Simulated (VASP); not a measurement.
## Run report: Mg, single-point calculation

The run: single-point calculation of Mg (P-1, 1 atom in the cell). Method and program: Kohn-Sham DFT of a periodic cell, r2SCAN, VASP PAW PBE potentials, recommended, no spin polarisation (VASP 6.6.1).

The structure derives from a Materials Project entry. It belongs to a series of runs on one base structure; here: grid = ENCUT=350 k=7x7x6 ISMEAR=1 SIGMA=0.2 PREC=Accurate EDIFF=1e-06 LREAL=False ADDGRID=False LASPH=True; cell strained at random at fixed volume.

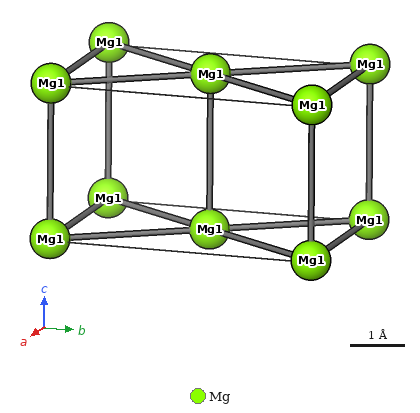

Fig. 1: The input geometry (ball-and-stick view of the cell 2 times as large as that of the calculation, set on its symmetry axes, seen slightly off an axis; atoms are numbered from 1 in the order of the input). Near neighbours in the crystal (not all of them lie inside the picture): Mg has 8 Mg at 3.00 to 3.14 Å.

INCAR:
```
ADDGRID = False
ALGO = Normal
EDIFF = 1E-6
ENCUT = 350
ISIF = 2
ISMEAR = 1
LASPH = True
LCHARG = False
LMIXTAU = True
LREAL = False
LWAVE = False
METAGGA = R2SCAN
NELM = 100
PREC = Accurate
SIGMA = 0.2
```

KPOINTS:
```
k-points
0
Gamma
  7 7 6
```

POSCAR:
```
Mg
1.0
    3.1430880000     -0.0084060000     -0.0278050000
   -1.5788240000      2.6046760000      0.0276970000
   -0.0277550000      0.0158990000      3.0020770000
Mg
1
Direct
   -0.0144770000      0.0117080000      0.0082640000
```

Launch command:
```bash
cat potpaw_PBE.64/Mg/POTCAR > POTCAR
mpirun -np 1 vasp_std > vasp.out
```

OSZICAR:
```
N       E                     dE             d eps       ncg     rms          rms(c)
DAV:   1    -0.343528016575E+01   -0.34353E+01   -0.61461E+02  1695   0.184E+02
DAV:   2    -0.394290300754E+01   -0.50762E+00   -0.48291E+00  2005   0.126E+01
DAV:   3    -0.394557488542E+01   -0.26719E-02   -0.26674E-02  1915   0.103E+00
DAV:   4    -0.394558411849E+01   -0.92331E-05   -0.92326E-05  2045   0.472E-02
DAV:   5    -0.394558418455E+01   -0.66062E-07   -0.66177E-07  1920   0.308E-03    0.607E-01
DAV:   6    -0.385172891935E+01    0.93855E-01   -0.37383E-02  1635   0.123E+00    0.441E-01
DAV:   7    -0.398910494691E+01   -0.13738E+00   -0.17174E-02  1480   0.103E+00    0.150E-01
DAV:   8    -0.387515872467E+01    0.11395E+00   -0.45801E-02  1485   0.877E-01    0.738E-02
DAV:   9    -0.387542263339E+01   -0.26391E-03   -0.73288E-04  2030   0.204E-01    0.767E-02
DAV:  10    -0.387521156387E+01    0.21107E-03   -0.22007E-05  1795   0.331E-02    0.780E-02
DAV:  11    -0.387547030250E+01   -0.25874E-03   -0.85265E-05  1570   0.620E-02    0.697E-02
DAV:  12    -0.387576047190E+01   -0.29017E-03   -0.15069E-03  1645   0.215E-01    0.138E-01
DAV:  13    -0.387464722882E+01    0.11132E-02   -0.37433E-04  1530   0.167E-01    0.102E-01
DAV:  14    -0.387445087525E+01    0.19635E-03   -0.44551E-04  1505   0.105E-01    0.118E-02
DAV:  15    -0.387448258040E+01   -0.31705E-04   -0.32644E-05  1670   0.350E-02    0.124E-02
DAV:  16    -0.387448538853E+01   -0.28081E-05   -0.42299E-06  1600   0.155E-02    0.697E-03
DAV:  17    -0.387447153509E+01    0.13853E-04   -0.55698E-06  1635   0.110E-02    0.272E-03
DAV:  18    -0.387446975634E+01    0.17788E-05   -0.50081E-07  1460   0.648E-03    0.836E-04
DAV:  19    -0.387446941554E+01    0.34080E-06   -0.13206E-07   755   0.291E-03
   1 F= -.38744694E+01 E0= -.38743097E+01  d E =-.479083E-03
```

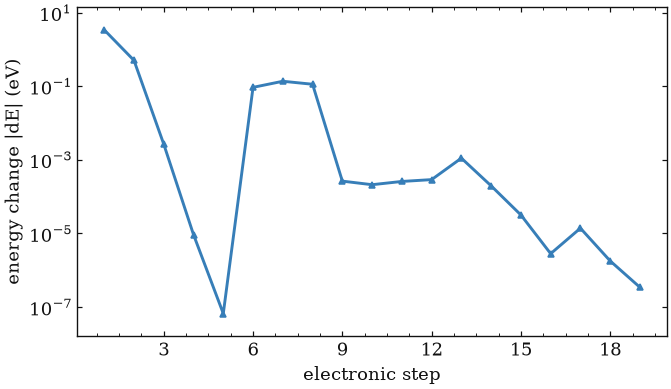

Fig. 2: Convergence of the self-consistent field: energy change |dE| against the electronic step. It takes 19 electronic steps. The density is held fixed in the first few steps, and dE rises again when its update begins.

Parts of OUTCAR:
```
EDIFF = 1E-6
   ENCUT = 350
   ISIF = 2
   ISMEAR = 1
   LASPH = True
   LREAL = False
   METAGGA = R2SCAN
   NELM = 100
   PREC = Accurate

 Found    148 irreducible k-points:

 Following reciprocal coordinates:
            Coordinates               Weight
  0.000000  0.000000  0.000000      1.000000
  0.142857  0.000000 -0.000000      2.000000
  0.285714  0.000000 -0.000000      2.000000
  0.428571  0.000000 -0.000000      2.000000
  0.000000  0.142857 -0.000000      2.000000
  0.142857  0.142857 -0.000000      2.000000
   k-points           NKPTS =    148   k-points in BZ     NKDIM =    148   number of bands    NBANDS=      5
   number of dos      NEDOS =    301   number of ions     NIONS =      1
   total plane-waves  NPLWV =   7200
   dimension x,y,z NGX =    20 NGY =   20 NGZ =   18
   dimension x,y,z NGXF=    40 NGYF=   40 NGZF=   36
   ions per type =               1
   NGX,Y,Z   is equivalent  to a cutoff of  10.58, 10.92,  9.97 a.u.
   NGXF,Y,Z  is equivalent  to a cutoff of  21.16, 21.83, 19.93 a.u.
 SYSTEM =  unknown system
   PREC   = accura    normal or accurate (medium, high low for compatibility)
   ISTART =      0    job   : 0-new  1-cont  2-samecut
   ICHARG =      2    charge: 1-file 2-atom 10-const
   ISPIN  =      1    spin polarized calculation?
   LNONCOLLINEAR =      F non collinear calculations
   LSORBIT =      F    spin-orbit coupling
   LASPH  =      T    aspherical Exc in radial PAW
   ENCUT  =  350.0 eV  25.72 Ry    5.07 a.u.   4.79  4.65  4.58*2*pi/ulx,y,z
   NELM   =    100;   NELMIN=  2; NELMDL= -5     # of ELM steps
   EDIFF  = 0.1E-05   stopping-criterion for ELM
   LREAL  =      F    real-space projection
   EDIFFG = 0.1E-04   stopping-criterion for IOM
   NSW    =      0    number of steps for IOM
   IBRION =     -1    ionic relax: 0-MD 1-quasi-New 2-CG
   NFREE  =      0    steps in history (QN), initial steepest desc. (CG)
   ISIF   =      2    stress and relaxation
   ISYM   =      2    0-nonsym 1-usesym 2-fastsym
   POTIM  = 0.5000    time-step for ionic-motion
   TEBEG  =    0.0;   TEEND  =   0.0 temperature during run
   PSTRESS=    0.0 pullay stress
   NELECT =       2.0000    total number of electrons
   NUPDOWN=      -1.0000    fix difference up-down
   EMIN   =  10.00;   EMAX   =-10.00  energy-range for DOS
   EFERMI =   0.00;   METHOD = LEGACY
   ISMEAR =     1;   SIGMA  =   0.20  broadening in eV -4-tet -1-fermi 0-gaus
   EFERMI_NEDOS =   21; number of points for ismear=-14 and -15
   IALGO  =     38    algorithm
   IMIX   =      4    mixing-type and parameters
     AMIX     =   0.40;   BMIX     =  1.00
     AMIX_MAG =   1.60;   BMIX_MAG =  1.00
  volume/ion in A,a.u.               =      24.53       165.57
  Fermi-wavevector in a.u.,A,eV,Ry     =   0.709836  1.341396  6.855535  0.503868
  Thomas-Fermi vector in A             =   1.796524
   LORBIT       =      0    0 simple, 1 ext, 2 COOP (PROOUT), +10 PAW based schemes
   METAGGA = R2SCAN    functional components
   LHFCALC =     F    Hartree Fock is set to
   AEXX    =    0.0000 exact exchange contribution
   IVDW    =     0    specifies the selected vdW correction
   LEPSILON=     F    determine dielectric tensor
   LRPA    =     F    only Hartree local field effects (RPA)
 non-spin polarized calculation
 Methfessel and Paxton  Order N= 1 SIGMA  =   0.20
  energy-cutoff  :      350.00
  volume of cell :       24.53
 maximum number of plane-waves:       379
   NGX =  9   NGY =  9   NGZ =  9

 number of electron       2.0000000 magnetization

 Free energy of the ion-electron system (eV)
  ---------------------------------------------------
  ext. energy  EPLUGINS =         0.00000000
  ---------------------------------------------------
  free energy    TOTEN  =        -3.87446942 eV

  energy without entropy =       -3.87399033  energy(sigma->0) =       -3.87430972

 E-fermi :   2.4433     XC(G=0):  -8.8395     alpha+bet : -6.9691

 val. band max:        2.4218979774   @ k =  -0.2857  -0.4286   0.3333
 cond. band min:       2.4442257104   @ k =   0.4286   0.1429   0.3333
 fundamental gap:      0.0223277330
 Fermi energy:         2.4432853436

 k-point     1 :       0.0000    0.0000    0.0000
  band No.  band energies     occupation
      1      -4.8370      2.00000
      2      11.0988      0.00000
      3      12.2538      0.00000
      4      14.9026      0.00000
      5      16.1211      0.00000

 k-point     2 :       0.1429    0.0000   -0.0000
  band No.  band energies     occupation
      1      -4.3798      2.00000
      2      10.2366      0.00000
      3      11.8938      0.00000
      4      12.6356      0.00000
      5      13.9880      0.00000

 k-point     3 :       0.2857    0.0000   -0.0000
  band No.  band energies     occupation
      1      -3.0207      2.00000
      2       6.0985     -0.00000
      3      11.4911      0.00000
      4      12.5643      0.00000
      5      13.7752      0.00000

 k-point     4 :       0.4286    0.0000   -0.0000
  band No.  band energies     occupation
      1      -0.8039      2.00000
      2       2.3098      1.89590
      3      11.2485      0.00000
      4      11.7769      0.00000
      5      15.6447      0.00000

 k-point     5 :       0.0000    0.1429   -0.0000
  band No.  band energies     occupation
      1      -4.3504      2.00000
      2      10.7451      0.00000
      3      12.1889      0.00000
      4      12.6587      0.00000
      5      13.0541      0.00000

 k-point     6 :       0.1429    0.1429   -0.0000
  band No.  band energies     occupation
      1      -3.4092      2.00000
      2       8.3674      0.00000
      3       9.2919      0.00000
      4      13.4454      0.00000
      5      13.6599      0.00000

 [... further k-points ...]

------------------------ aborting loop because EDIFF is reached ----------------------------------------

  FORCE on cell =-STRESS in cart. coord.  units (eV):
  Direction    XX          YY          ZZ          XY          YZ          ZX
  --------------------------------------------------------------------------------------
  -------------------------------------------------------------------------------------
  Total        0.0753467      0.3056583     -0.1779276     -0.0057734      0.0605854     -0.1927001
  in kB        4.9203355     19.9602934    -11.6191419     -0.3770162      3.9563865    -12.5838277
  external PRESSURE =       4.4204957 kB  Pullay stress =       0.0000000 kB

 VOLUME and BASIS-vectors are now :
 -----------------------------------------------------------------------------
  energy-cutoff  :      350.00
  volume of cell :       24.53
      direct lattice vectors                 reciprocal lattice vectors
     3.143088000 -0.008406000 -0.027805000     0.318692044  0.193154686  0.001923445
    -1.578824000  2.604676000  0.027697000     0.001010546  0.384559010 -0.002027282
    -0.027755000  0.015899000  3.002077000     0.002942377 -0.001758937  0.333139234

 POSITION                                       TOTAL-FORCE (eV/Angst)
 -----------------------------------------------------------------------------------
      3.07887      0.02234     -0.00227        -0.000000     -0.000000     -0.000000
 -----------------------------------------------------------------------------------
    total drift:                               -0.000096     -0.000018      0.001200

  FREE ENERGIE OF THE ION-ELECTRON SYSTEM (eV)
  ---------------------------------------------------
  free  energy   TOTEN  =        -3.8744694155 eV

  energy  without entropy=       -3.8739903322  energy(sigma->0) =       -3.87430972
```

CONTCAR:
```
Mg
   1.00000000000000
     3.1430880000000001   -0.0084060000000000   -0.0278050000000000
    -1.5788240000000000    2.6046760000000000    0.0276970000000000
    -0.0277550000000000    0.0158990000000000    3.0020769999999999
  Mg
     1
Direct
     0.9855230000000006    0.0117079999999987    0.0082639999999969

  0.00000000E+00  0.00000000E+00  0.00000000E+00
```

Results in brief:

```tsv
quantity	value
outcome	converged
space group (tolerance 0.01 Å)	P-1 (2)
electrons treated	2
free energy	−3.8745 eV
Fermi energy	2.443 eV
gap on the k-point mesh	none (metallic)
pressure	0.44 GPa
largest force (length of the vector)	under 0.001 eV/Å
hardware	1 thread of Intel Xeon (Granite Rapids), 64 GiB of memory available, shared host
wall time	22 s
peak memory	0.13 GiB
```

Notes:

Settings chosen away from the usual ones: grid = ENCUT=350 k=7x7x6 ISMEAR=1 SIGMA=0.2 PREC=Accurate EDIFF=1e-06 LREAL=False ADDGRID=False LASPH=True; cell strained at random at fixed volume. The settings depart from the standard set-up of this series, which can bear on the numbers.
